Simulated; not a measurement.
# PtSe2 (Sudovikovite, P-3m1): phonons up a ladder of methods, part 2 of 3

Aim: how much do the phonons of PtSe2 (Sudovikovite, P-3m1) hang on the functional and the potentials, and what does each cost?

DFT PBEsol, scalar-relativistic, plane waves, PAW (the session's first sound run).

So far. Step 3 (Relaxing to small forces for the phonons): The largest force component left is 0.0030 meV/Å and the pressure is -0.004 GPa, within the tolerances set. The cell now holds 19.85 Å³/atom.

The database entry behind the starting cell has ideal inner coordinates that were not refined, so it need not match the best structure at ambient conditions.

## (4) Phonons at this level, cutoff 420 eV, occupations Methfessel-Paxton

Phonons at the base level, against which the other rungs are read.

input.yaml reads:

```yaml
crystal:
  lattice:
    - [3.7600703199, 0.0, 0.0]
    - [-1.88003516, 3.2563164171, 0.0]
    - [0.0, 0.0, 4.8625932657]
  atoms:
    - { symbol: Pt, position: [0.0, 0.0, 0.0] }
    - { symbol: Se, position: [0.3333333333, 0.6666666667, 0.2608267519] }
    - { symbol: Se, position: [0.6666666667, 0.3333333333, 0.7391732481] }
kpoints:
  mp_grid: { grid: [15, 15, 8] }
hamiltonian:
  xc: pbesol
scf:
  occupations: { method: methfessel_paxton, width: 0.2 }
output:
  eigenvalues: true
phonons:
  method: dfpt
```

Started as:

```bash
dft run input.yaml --threads 4 --pin off --max-ram 16384MiB --backend cpu --events-out ev --progress --plain --runs-dir out
```

Numbers of over 12 decimals in the logs are rounded to 6 here.

What it wrote:

```text
[...]
Crystal: 3 atoms, lattice volume = 59.537 Å³
Basis set: ecut = 420 eV, 1169 PW (Γ), exchange–correlation on 54×54×72 points (8 copies of the dense FFT grid, shifted against one another)
Bands: 30, of which v1, the nominal top of the filled ones, is band 25 counted from 1 (24 counted from 0)
Symmetry: 12 space group operations
k-points: 488 of 1800 (irreducible under 2 space group operations, time reversal used)
[...]
SCF iter   1: F=—  HF=-23233.469727 eV  |F-HF|=—  |Δ(HF+E_count)|=         —  Δρ=3.68e-3  dr2=8.38e-3  ethr=1.77e-3  ⟨swp⟩=5.1  Hψ=54783  notcnv=0
[...]
SCF iter   9: F=-23233.469154 eV  HF=-23233.469154 eV  |F-HF|=3.64e-12  |Δ(HF+E_count)|=  2.91e-11  S|Δr|=    0.00e0  Δρ=2.19e-8  dr2=1.26e-13  ethr=1.00e-12  ⟨swp⟩=6.0  Hψ=61401  notcnv=0
SCF 1 converged in 9 iterations: F = -23233.469154 eV  dr2 = 1.26e-13
[...]
DFPT response loops at Γ: preconditioner auto → Kerker (q_TF=auto, 2.650 Å⁻¹) (partly filled bands, converged f_vac=0.020); β = 1.00, the filter's whole step (`scf.mixing.beta` (0.50) is not read by the response loops under this deck's `scf.mixing.preconditioner`; to damp them name `kerker` or `kerker_dos`, under which they read `scf.mixing.beta`, and type it under 1.00, their step now; both keys bind the ground state too); Broyden in place of MSR1
SCF converged after 9 iterations
[...]
Free energy (F): -23233.469154 eV
[...]
Internal energy: -23233.470262 eV  (E = F + TS)
E sigma→0 (E₀):  -23233.469431 eV
Entropy (-TS):   0.001108 eV (0.369 meV/atom)
Fermi energy:    13.478782 eV
[...]
--- Band table (eV; the first three rows and the last of 488) ---
  k-point 0: bands = [... 21 lower, 11.0047, 12.4591, 12.4591, 14.2194, 14.6771, 14.6771, 16.7543, 17.5433, ... 1 higher]
  k-point 1: bands = [... 21 lower, 10.9935, 12.3464, 12.3464, 13.7576, 14.8502, 14.8502, 16.9204, 17.9837, ... 1 higher]
  k-point 2: bands = [... 21 lower, 10.9387, 12.1108, 12.1108, 12.8458, 15.2510, 15.2510, 17.3874, 18.8339, ... 1 higher]
  k-point 487: bands = [... 21 lower, 10.1599, 10.3987, 10.9555, 12.1786, 14.2041, 14.7214, 18.1471, 20.3982, ... 1 higher]
--- Phonons (Γ-DFPT): 4 representative perturbations + reference, on 488 of 1800 k-points (Σ response iterations 13) ---
  k mesh reduced under 2 symmetry operations, with k and −k counted as one. Each operation leaves every solved perturbation unchanged. A smaller set is not used because it would not reduce the number of displacements times k-points to solve
  ASR residual: 8.024e-5 → 0.000e0 eV/Å²; symmetrization residual: 4.445e-5 eV/Å²
  ASR residual per site (eV/Å²): 8.02e-5 2.57e-5 2.57e-5
  Γ frequencies (cm⁻¹): 0.00 0.00 0.00 163.53 163.53 202.04 213.34 213.34 217.97
  non-analytic LO–TO correction: not included (Born effective charges unavailable; polar crystals: no LO–TO splitting at Γ)
```

Elapsed: 2.1 min, on 4 threads of Arm Neoverse V1, shared host; peak memory 2.7 GiB.

This step gave:

```yaml
sum_rule_residual_before_enforcement: 8.02e-5 eV/Å²
point_group: -3m
highest_optical_mode_at_the_zone_centre_no_lo_to_term: 218.0 cm⁻¹
lowest_optical_zone_centre_mode: 163.5 cm⁻¹
```

Patterns of degenerate modes are one choice out of their space. Modes at Γ, with each element's share of the kinetic energy:

| mode | frequency (cm⁻¹) | symmetry | Pt % | Se % |
| --- | --- | --- | --- | --- |
| 1 | 0.0 | acoustic | 55 | 45 |
| 2 | 0.0 | acoustic | 55 | 45 |
| 3 | 0.0 | acoustic | 55 | 45 |
| 4 | 163.5 | Eg | 0 | 100 |
| 5 | 163.5 | Eg | 0 | 100 |
| 6 | 202.0 | A1g | 0 | 100 |
| 7 | 213.3 | Eu | 45 | 55 |
| 8 | 213.3 | Eu | 45 | 55 |
| 9 | 218.0 | A2u | 45 | 55 |

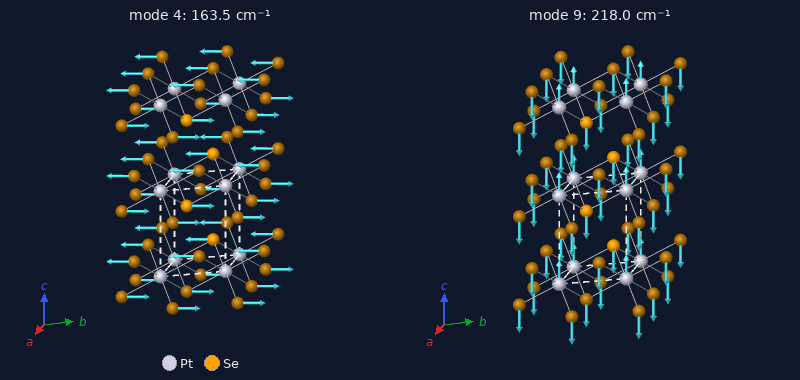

Displacement patterns of modes 4 and 9 at Γ; arrows are exaggerated. 1×1×2 cells are drawn. Some periodic images of atoms are drawn too.

Acoustic zeros apart, the lowest mode solved is real, 164 cm⁻¹.

## (5) Relaxation at the next level, cutoff 420 eV, level LDA, PAW

LDA is the simplest rung. It overbinds, so a smaller cell is to be expected. The cell is relaxed at this level first, starting from the base cell; the level goes from PBEsol, PAW to LDA, PAW.

This step: DFT LDA, scalar-relativistic, plane waves, PAW.

input.yaml: that of step 4 with these lines changed.

```diff
@@ -12,3 +12,3 @@
 hamiltonian:
-  xc: pbesol
+  xc: lda
 scf:
@@ -16,4 +16,9 @@
 output:
+  forces: true
+  stress: true
   eigenvalues: true
-phonons:
-  method: dfpt
+relax:
+  adjacent_minimum: "off"
+  f_tol: 0.001
+  max_steps: 60
+  cell: { stress_tol: 0.01 }
```

What it wrote:

```text
[...]
Crystal: 3 atoms, lattice volume = 59.537 Å³
Basis set: ecut = 420 eV, 1169 PW (Γ)
Bands: 30, of which v1, the nominal top of the filled ones, is band 25 counted from 1 (24 counted from 0)
Symmetry: 12 space group operations
[...]
k-points: 192 of 1800
[...]
--- Relaxed structure (6 steps of the walk, 6 accepted, 1 SCFs on fresh bases) ---
[...]
cell:  # Å, volume = 57.7244 Å³
    - [3.741389, 2.872406832450689e-11, -1.2395064063916486e-17]
    - [-1.870694, 3.240138, 6.197532031958241e-18]
    - [-1.602952868345663e-17, 0, 4.761715]
  atoms:
    - { symbol: Pt, position: [0, 0, 0] }
    - { symbol: Se, position: [0.333333, 0.666667, 0.264624] }
    - { symbol: Se, position: [0.666667, 0.333333, 0.735376] }
[key lines of the parts left out:]
SCF converged after 6 iterations
Free energy (F): -23012.777906 eV
Fermi energy:    13.893768 eV
P = ⅓ Tr σ = 0.0025 GPa (0.025 kbar)
```

The job ended after 32 s (4 threads; peak memory 0.57 GiB; 2 min of CPU time).

Relaxation path:

| step | energy less that of the first step (eV) | largest force component (eV/Å) | pressure (GPa) | volume (Å³) |
| --- | --- | --- | --- | --- |
| 1 | 0.0000 | 0.1311 | -2.59 | 59.54 |
| 2 | -0.0017 | 0.0082 | 2.38 | 56.42 |
| 3 | -0.0121 | 0.0054 | -0.10 | 57.93 |
| 4 | -0.0123 | 0.0021 | -0.01 | 57.79 |
| 5 | -0.0123 | 0.0002 | 0.01 | 57.72 |
| 6 | -0.0123 | 0.0001 | 0.00 | 57.72 |
| 7* | -0.0119 | 0.0003 | 0.00 | 57.72 |

Relaxation steps marked * repeat the geometry before them on a plane-wave basis chosen anew for their cell, so energy and pressure can jump there.

Forces are held to the 12 operations that the run works with; a distortion that breaks them can't arise in this run.

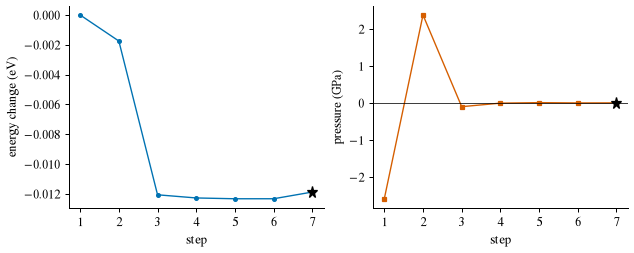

Energy and pressure along the relaxation. Stars mark steps on a basis chosen anew.

| conventional cell, symmetrised | before | after | change |
| --- | --- | --- | --- |
| a (Å) | 3.760 | 3.741 | -0.5 % |
| b (Å) | 3.760 | 3.741 | -0.5 % |
| c (Å) | 4.863 | 4.762 | -2.1 % |
| volume (Å³/atom) | 19.85 | 19.24 | -3.0 % |

The atoms that moved most (Å, as changes of fractional coordinates times the final cell):

| atom | dx | dy | dz | length |
| --- | --- | --- | --- | --- |
| Se3 | 0.000 | 0.000 | -0.018 | 0.018 |
| Se2 | 0.000 | 0.000 | 0.018 | 0.018 |

The relaxed structure:

```
Pt Se
1.0
     3.74139    0.00000    0.00000
    -1.87069    3.24014    0.00000
     0.00000    0.00000    4.76171
Pt Se
1 2
Direct
  0.00000 0.00000 0.00000
  0.33333 0.66667 0.26462
  0.66667 0.33333 0.73538
```

Numbers from this step:

- pressure: 0.002461 GPa
- volume per atom: 19.24 Å³

The volume is 19.24 Å³/atom, -3.0 % against the base level.

## (6) Phonons at this level, cutoff 420 eV, occupations Methfessel-Paxton (run 2)

Phonons at this level's own cell.

input.yaml, the sections that differ from step 5:

```yaml
crystal:
  lattice:
    - [3.7413888365, 0.0, 0.0]
    - [-1.8706944183, 3.2401377779, 0.0]
    - [0.0, 0.0, 4.7617147581]
  atoms:
    - { symbol: Pt, position: [0.0, 0.0, 0.0] }
    - { symbol: Se, position: [0.3333333333, 0.6666666667, 0.2646240803] }
    - { symbol: Se, position: [0.6666666667, 0.3333333333, 0.7353759197] }
output:
  eigenvalues: true
phonons:
  method: dfpt
# kpoints, hamiltonian, scf: as in step 5
# relax: removed
```

What it wrote:

```text
[...]
Crystal: 3 atoms, lattice volume = 57.724 Å³
Basis set: ecut = 420 eV, 1119 PW (Γ), exchange–correlation on 54×54×64 points (8 copies of the dense FFT grid, shifted against one another)
Bands: 30, of which v1, the nominal top of the filled ones, is band 25 counted from 1 (24 counted from 0)
Symmetry: 12 space group operations
k-points: 488 of 1800 (irreducible under 2 space group operations, time reversal used)
[...]
k-point 2: bands = [... 21 lower, 11.3382, 12.4716, 12.4716, 13.3117, 15.6790, 15.6790, 17.7659, 19.3980, ... 1 higher]
  k-point 487: bands = [... 21 lower, 10.5308, 10.7687, 11.3487, 12.6056, 14.6802, 15.1952, 18.6032, 20.8459, ... 1 higher]
[...]
ASR residual: 7.972e-5 → 0.000e0 eV/Å²; symmetrization residual: 9.545e-6 eV/Å²
  ASR residual per site (eV/Å²): 7.97e-5 4.58e-5 4.58e-5
  Γ frequencies (cm⁻¹): 0.00 0.00 0.00 165.35 165.35 208.89 217.62 217.62 220.69
[...]
[key lines of the parts left out:]
SCF converged after 8 iterations
Free energy (F): -23012.777907 eV
Fermi energy:    13.893769 eV
```

Wall time 1.8 min (4 threads); peak memory 2.6 GiB; 6.8 min of CPU time.

The highest optical mode at the zone centre (no LO-TO term) is 220.7 cm⁻¹, +2.7 cm⁻¹ against the base run, at a volume -3.0 % from the base. Acoustic zeros apart, the lowest mode solved is real, 165 cm⁻¹.

## (7) Relaxation at the next level, cutoff 420 eV, level PBE, PAW

PBE is the common GGA; it tends to give cells a little large. The cell is relaxed at this level first, starting from the base cell; the level goes from PBEsol, PAW to PBE, PAW.

This step: DFT PBE, scalar-relativistic, plane waves, PAW.

input.yaml reads:

```yaml
crystal:
  lattice:
    - [3.7600703199, 0.0, 0.0]
    - [-1.88003516, 3.2563164171, 0.0]
    - [0.0, 0.0, 4.8625932657]
  atoms:
    - { symbol: Pt, position: [0.0, 0.0, 0.0] }
    - { symbol: Se, position: [0.3333333333, 0.6666666667, 0.2608267519] }
    - { symbol: Se, position: [0.6666666667, 0.3333333333, 0.7391732481] }
kpoints:
  mp_grid: { grid: [15, 15, 8] }
hamiltonian:
  xc: pbe
scf:
  occupations: { method: methfessel_paxton, width: 0.2 }
output:
  forces: true
  stress: true
  eigenvalues: true
relax:
  adjacent_minimum: "off"
  f_tol: 0.001
  max_steps: 60
  cell: { stress_tol: 0.01 }
```

What it wrote:

```text
[...]
Crystal: 3 atoms, lattice volume = 59.537 Å³
Basis set: ecut = 420 eV, 1169 PW (Γ), exchange–correlation on 54×54×72 points (8 copies of the dense FFT grid, shifted against one another)
Bands: 30, of which v1, the nominal top of the filled ones, is band 25 counted from 1 (24 counted from 0)
Symmetry: 12 space group operations
[...]
k-points: 192 of 1800
[...]
--- Relaxed structure (19 steps of the walk, 18 accepted, 3 SCFs on fresh bases) ---
[...]
cell:  # Å, volume = 79.3025 Å³
    - [3.751664, 2.8802954098781013e-11, 1.6182582108475666e-16]
    - [-1.875832, 3.249036, -8.091291054237837e-17]
    - [2.0927617860027417e-16, 0, 6.505916]
  atoms:
    - { symbol: Pt, position: [0, 0, 5.945810466379756e-19] }
    - { symbol: Se, position: [0.333333, 0.666667, 0.200834] }
    - { symbol: Se, position: [0.666667, 0.333333, 0.799166] }
[key lines of the parts left out:]
SCF converged after 10 iterations
Free energy (F): -23462.369809 eV
Fermi energy:    8.734754 eV
P = ⅓ Tr σ = -0.0062 GPa (-0.062 kbar)
```

Elapsed: 2.1 min, on 4 threads; peak memory 0.64 GiB.

Step by step:

| step | energy less that of the first step (eV) | largest force component (eV/Å) | pressure (GPa) | volume (Å³) |
| --- | --- | --- | --- | --- |
| 1 | 0.0000 | 0.2194 | 5.33 | 59.54 |
| 2 | -0.0442 | 0.0205 | -1.97 | 65.89 |
| 3 | -0.0657 | 0.0075 | -0.29 | 64.95 |
| 4 | -0.0725 | 0.0118 | -0.42 | 65.98 |
| 5 | -0.0834 | 0.0160 | 0.24 | 67.78 |
| 6 | -0.0828 | 0.1184 | -0.56 | 68.83 |
| 7 | -0.0841 | 0.0011 | 0.06 | 68.33 |
| 8 | -0.0842 | 0.0044 | 0.01 | 68.71 |
| 9 | -0.0842 | 0.0003 | 0.00 | 68.70 |
| 10* | -0.0920 | 0.0027 | 0.21 | 68.70 |
| 11 | -0.0964 | 0.0041 | 0.18 | 69.92 |
| 12 | -0.1024 | 0.0283 | 0.32 | 72.45 |
| 13 | -0.1043 | 0.0281 | 0.18 | 75.20 |
| 14 | -0.1044 | 0.0144 | -0.10 | 75.29 |
| 15 | -0.1044 | 0.0005 | 0.00 | 75.29 |
| 16 | -0.1044 | 0.0007 | 0.00 | 75.30 |
| 17* | -0.1066 | 0.0017 | 0.03 | 75.30 |
| 18 | -0.1071 | 0.0010 | 0.02 | 76.08 |
| 19 | -0.1074 | 0.0204 | 0.12 | 78.52 |
| 20 | -0.1074 | 0.0033 | 0.03 | 79.07 |
| 21 | -0.1073 | 0.0006 | 0.00 | 79.30 |
| 22* | -0.1080 | 0.0004 | -0.01 | 79.30 |

Relaxation steps marked * repeat the geometry before them on a plane-wave basis chosen anew for their cell, so energy and pressure can jump there. Relaxation step 6 was tried and not accepted.

The run keeps the 12 symmetry operations that it works with, so distortions that break them were not tested.

| cell as run | before | after | change |
| --- | --- | --- | --- |
| a (Å) | 3.760 | 3.752 | -0.2 % |
| b (Å) | 3.760 | 3.752 | -0.2 % |
| c (Å) | 4.863 | 6.506 | +33.8 % |
| volume (Å³/atom) | 19.85 | 26.43 | +33.2 % |

The atoms that moved most (Å, as changes of fractional coordinates times the final cell):

| atom | dx | dy | dz | length |
| --- | --- | --- | --- | --- |
| Se2 | 0.000 | 0.000 | -0.390 | 0.390 |
| Se3 | 0.000 | 0.000 | 0.390 | 0.390 |

Final coordinates:

```xyz
3
Lattice="3.7517 0.0000 0.0000 -1.8758 3.2490 0.0000 0.0000 0.0000 6.5059" Properties=species:S:1:pos:R:3 pbc="T T T"
Pt    0.0000    0.0000    0.0000
Se    0.0000    2.1660    1.3066
Se    1.8758    1.0830    5.1993
```

The volume is 26.43 Å³/atom, +33.2 % against the base level.

The cell grew by 33.2 % in volume. First to last step the energy falls by 0.108 eV, across changes of basis; the largest move, 0.39 Å, is that of Se2 and 1 other atom alike.

## (8) Phonons at this level, cutoff 420 eV, occupations fixed

Phonons at this level's own cell.

input.yaml reads:

```yaml
crystal:
  lattice:
    - [3.7516639993, 0.0, 0.0]
    - [-1.8758319997, 3.2490363298, 0.0]
    - [0.0, 0.0, 6.5059156425]
  atoms:
    - { symbol: Pt, position: [0.0, 0.0, 0.0] }
    - { symbol: Se, position: [0.3333333333, 0.6666666667, 0.2008335985] }
    - { symbol: Se, position: [0.6666666667, 0.3333333333, 0.7991664015] }
kpoints:
  mp_grid: { grid: [15, 15, 8] }
hamiltonian:
  xc: pbe
scf:
  occupations: { method: fixed }
output:
  eigenvalues: true
phonons:
  method: dfpt
  dielectric: true
  rigid_motions: translations
```

What it wrote:

```text
[...]
Crystal: 3 atoms, lattice volume = 79.303 Å³
Basis set: ecut = 420 eV, 1581 PW (Γ), exchange–correlation on 54×54×90 points (8 copies of the dense FFT grid, shifted against one another)
Bands: 30, of which v1, the nominal top of the filled ones, is band 25 counted from 1 (24 counted from 0)
Symmetry: 12 space group operations
k-points: 488 of 1800 (irreducible under 2 space group operations, time reversal used)
[...]
optical modes at Γ + LO–TO along q̂ = [1.0000, 0.0000, 0.0000]:
      ω (cm⁻¹)  modes    IR ((D/Å)²/amu)
[...]
optical modes at Γ + LO–TO along q̂ = [0.0000, 1.0000, 0.0000]:
      ω (cm⁻¹)  modes    IR ((D/Å)²/amu)
[...]
optical modes at Γ + LO–TO along q̂ = [0.0000, 0.0000, 1.0000]:
      ω (cm⁻¹)  modes    IR ((D/Å)²/amu)
        169.65      2             0.0000
        195.87      1             0.0000
        212.55      2             3.0173
        222.11      1             0.0015
[key lines of the parts left out:]
SCF converged after 10 iterations
Free energy (F): -23462.369819 eV
Fermi energy:    8.262729 eV
```

Wall time 7.1 min (4 threads); peak memory 4.4 GiB; 27 min of CPU time.

Patterns of degenerate modes are one choice out of their space. Modes at Γ, with each element's share of the kinetic energy:

| mode | frequency (cm⁻¹) | symmetry | Pt % | Se % |
| --- | --- | --- | --- | --- |
| 1 | 0.0 | acoustic | 55 | 45 |
| 2 | 0.0 | acoustic | 55 | 45 |
| 3 | 0.0 | acoustic | 55 | 45 |
| 4 | 169.7 | Eg | 0 | 100 |
| 5 | 169.7 | Eg | 0 | 100 |
| 6 | 195.9 | A1g | 0 | 100 |
| 7 | 212.6 | Eu | 45 | 55 |
| 8 | 212.6 | Eu | 45 | 55 |
| 9 | 222.1 | A2u | 45 | 55 |

The highest optical mode at the zone centre (no LO-TO term) is 222.1 cm⁻¹, +4.1 cm⁻¹ against the base run, at a volume +33.2 % from the base. Acoustic zeros apart, the lowest mode solved is real, 170 cm⁻¹.

## (9) Relaxation at the next level, cutoff 420 eV, level PBE+D3(BJ), PAW

PBE is the common GGA; it tends to give cells a little large. A dispersion correction is added, which pulls weakly bound parts together and so changes the cell and the soft modes. The cell is relaxed at this level first, starting from the base cell; the level goes from PBEsol, PAW to PBE+D3(BJ), PAW. More than one thing changes, so a shift can't be laid on one alone.

This step: DFT PBE+D3(BJ), scalar-relativistic, plane waves, PAW.

input.yaml reads:

```yaml
crystal:
  lattice:
    - [3.7600703199, 0.0, 0.0]
    - [-1.88003516, 3.2563164171, 0.0]
    - [0.0, 0.0, 4.8625932657]
  atoms:
    - { symbol: Pt, position: [0.0, 0.0, 0.0] }
    - { symbol: Se, position: [0.3333333333, 0.6666666667, 0.2608267519] }
    - { symbol: Se, position: [0.6666666667, 0.3333333333, 0.7391732481] }
kpoints:
  mp_grid: { grid: [15, 15, 8] }
hamiltonian:
  xc: pbe
  dispersion: d3bj
scf:
  occupations: { method: methfessel_paxton, width: 0.2 }
output:
  forces: true
  stress: true
  eigenvalues: true
relax:
  adjacent_minimum: "off"
  f_tol: 0.001
  max_steps: 60
  cell: { stress_tol: 0.01 }
```

What it wrote:

```text
[...]
Crystal: 3 atoms, lattice volume = 59.537 Å³
Basis set: ecut = 420 eV, 1169 PW (Γ), exchange–correlation on 54×54×72 points (8 copies of the dense FFT grid, shifted against one another)
Bands: 30, of which v1, the nominal top of the filled ones, is band 25 counted from 1 (24 counted from 0)
Symmetry: 12 space group operations
[...]
k-points: 192 of 1800
[...]
--- Relaxed structure (5 steps of the walk, 4 accepted, 1 SCFs on fresh bases) ---
[...]
cell:  # Å, volume = 59.3822 Å³
    - [3.771544, 2.8955582044854048e-11, -2.707125754974597e-18]
    - [-1.885772, 3.266253, 1.3535628774872872e-18]
    - [-3.50090566013406e-18, 0, 4.820447]
  atoms:
    - { symbol: Pt, position: [0, 0, 0] }
    - { symbol: Se, position: [0.333333, 0.666667, 0.265568] }
    - { symbol: Se, position: [0.666667, 0.333333, 0.734432] }
[key lines of the parts left out:]
SCF converged after 7 iterations
Free energy (F): -23463.733459 eV
Fermi energy:    13.646267 eV
P = ⅓ Tr σ = 0.0021 GPa (0.021 kbar)
```

The job ended after 32 s (4 threads; peak memory 0.57 GiB; 1.9 min of CPU time).

The steps of the relaxation:

| step | energy less that of the first step (eV) | largest force component (eV/Å) | pressure (GPa) | volume (Å³) |
| --- | --- | --- | --- | --- |
| 1 | 0.0000 | 0.2422 | 1.32 | 59.54 |
| 2 | 0.0007 | 0.2632 | -0.62 | 59.07 |
| 3 | -0.0055 | 0.0089 | -0.11 | 59.53 |
| 4 | -0.0057 | 0.0044 | -0.01 | 59.41 |
| 5 | -0.0057 | 0.0002 | 0.00 | 59.38 |
| 6* | -0.0057 | 0.0002 | 0.00 | 59.38 |

Relaxation steps marked * repeat the geometry before them on a plane-wave basis chosen anew for their cell, so energy and pressure can jump there. Relaxation step 2 was tried and not accepted.

The run keeps the 12 symmetry operations that it works with, so distortions that break them were not tested.

| conventional cell, symmetrised | before | after | change |
| --- | --- | --- | --- |
| a (Å) | 3.760 | 3.772 | +0.3 % |
| b (Å) | 3.760 | 3.772 | +0.3 % |
| c (Å) | 4.863 | 4.820 | -0.9 % |
| volume (Å³/atom) | 19.85 | 19.79 | -0.3 % |

The atoms that moved most (Å, as changes of fractional coordinates times the final cell):

| atom | dx | dy | dz | length |
| --- | --- | --- | --- | --- |
| Se3 | 0.000 | 0.000 | -0.023 | 0.023 |
| Se2 | 0.000 | 0.000 | 0.023 | 0.023 |

The relaxed structure:

```xyz
3
Lattice="3.7715 0.0000 0.0000 -1.8858 3.2663 0.0000 0.0000 0.0000 4.8204" Properties=species:S:1:pos:R:3 pbc="T T T"
Pt    0.0000    0.0000    0.0000
Se    0.0000    2.1775    1.2802
Se    1.8858    1.0888    3.5403
```

The volume is 19.79 Å³/atom, -0.3 % against the base level.

The cell shrank by 0.3 % in volume. From the first step to the last the energy fell by 0.006 eV, across changes of basis, and the largest move was 0.023 Å (Se3 and 1 other atom alike).

(Part 2 of 3 ends here.)

[Logs are printed without paths, hosts, clocks, repeated set-up lines and the standing remarks that a program may print on its own settings, such as how far it seeks lower states.]

[Hosts, paths, dates, database ids (printed as entryN), source tags and the programs' standing remarks are cut or masked in the printed files.]
